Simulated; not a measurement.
# Charge states of O_i in TiO₂

An O interstitial, placed in a void with 4 neighbours (O_i) in TiO₂ (I4₁/amd), in a supercell of 96 atoms. The total energies were computed with r²SCAN. Formation energies are given with chemical potentials of the pure elements. For O this is the O-rich limit, where the defect costs the least; under Ti-rich conditions every energy is 4.99 eV higher. The solid line is the lowest formation energy, dotted lines continue each charge state, and the slope is the charge.

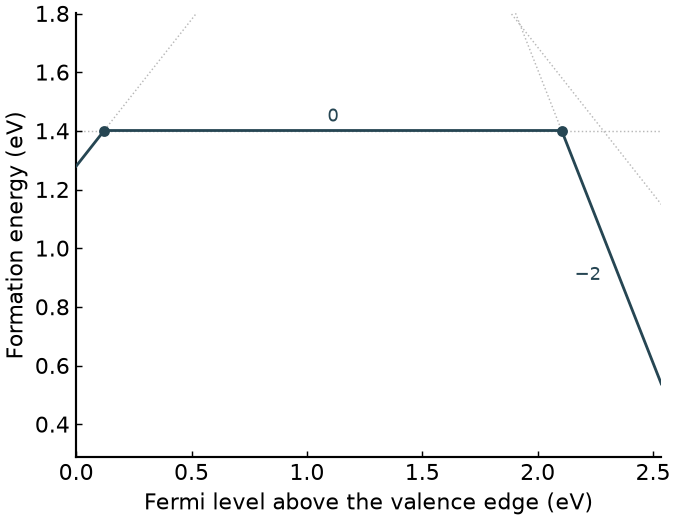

As the Fermi level rises through the gap, the lowest state goes +1 → 0 → −2. The transition levels are ε(+1/0) = 0.12 eV and ε(0/−2) = 2.10 eV, counted from the valence edge. −1 is never the lowest state: the defect goes from 0 straight to −2, which is called negative-U behaviour. ε(+1/0) lies so close to a band edge that a cell of 96 atoms can't tell it from a shallow level.

Charge states from +1 to −2 were run. Only this site was run; in some charge states another one may be lower. The corrections for finite cell size reach 0.16 eV. The gap is 2.54 eV in r²SCAN, as a rule still less than the measured one.

Measured cost of this study's runs, whether or not they are used above, on shared hosts:

| run | level | formula | atoms | charge | k-mesh | cutoff | hardware | runs | wall time |
| --- | --- | --- | --- | --- | --- | --- | --- | --- | --- |
| cell relaxation | r2SCAN | TiO2 | 6 | 0 | 10×10×10 | 500 eV | 1 × NVIDIA GB200 with 32 threads of Arm Neoverse V2 | 1 | 3.3 s |
| relaxation of atoms | r2SCAN | TiO2 | 96 | 0 | 1×1×1 | 500 eV | 1 × NVIDIA GB200 with 32 threads of Arm Neoverse V2 | 2 | 2.2 to 3.9 s each |
| SCF | r2SCAN | TiO2 | 6 | 0 | 10×10×10 | 500 eV | 1 × NVIDIA GB200 with 32 threads of Arm Neoverse V2 | 1 | 2.3 s |
| SCF | r2SCAN | TiO2 | 96 | 0 | 1×1×1 | 500 eV | 1 × NVIDIA GB200 with 32 threads of Arm Neoverse V2 | 1 | 1.8 s |
| relaxation of atoms | r2SCAN | Ti32O65 | 97 | -2 to 0 | 1×1×1 | 500 eV | 1 × NVIDIA GB200 with 32 threads of Arm Neoverse V2 | 2 | 8.3 to 9 s each |
| relaxation of atoms | r2SCAN, spin-polarised | Ti32O65 | 97 | -2 to +1 | 1×1×1 | 500 eV | 1 × NVIDIA GB200 with 32 threads of Arm Neoverse V2 | 4 | 13 to 28 s each |
| relaxation of atoms | r2SCAN | TiO2 | 24 | 0 | 2×2×1 | 500 eV | 1 × NVIDIA GB200 with 32 threads of Arm Neoverse V2 | 1 | 2 s |
| SCF, from a saved state | r2SCAN | Ti32O65 | 97 | -2 to 0 | 2×2×2 | 500 eV | 1 × NVIDIA GB200 with 32 threads of Arm Neoverse V2 | 2 | 4.1 to 4.2 s each |
| SCF and fields at the nuclei, from a saved state | r2SCAN, spin-polarised | Ti32O65 | 97 | -2 to +1 | 2×2×2 | 500 eV | 1 × NVIDIA GB200 with 32 threads of Arm Neoverse V2 | 4 | 9.9 to 10 s each |
| SCF and bands | r2SCAN | TiO2 | 24 | 0 | 4×4×2 | 500 eV | 1 × NVIDIA GB200 with 32 threads of Arm Neoverse V2 | 1 | 3.4 s |
| place-levels (post-processing) | r2SCAN | Ti32O65 | 97 | 0 | – | – | 32 threads of Arm Neoverse V2 | 1 | 0.4 s |

Each time is that of one step. Some steps read the files of earlier runs, which need not all be listed here.
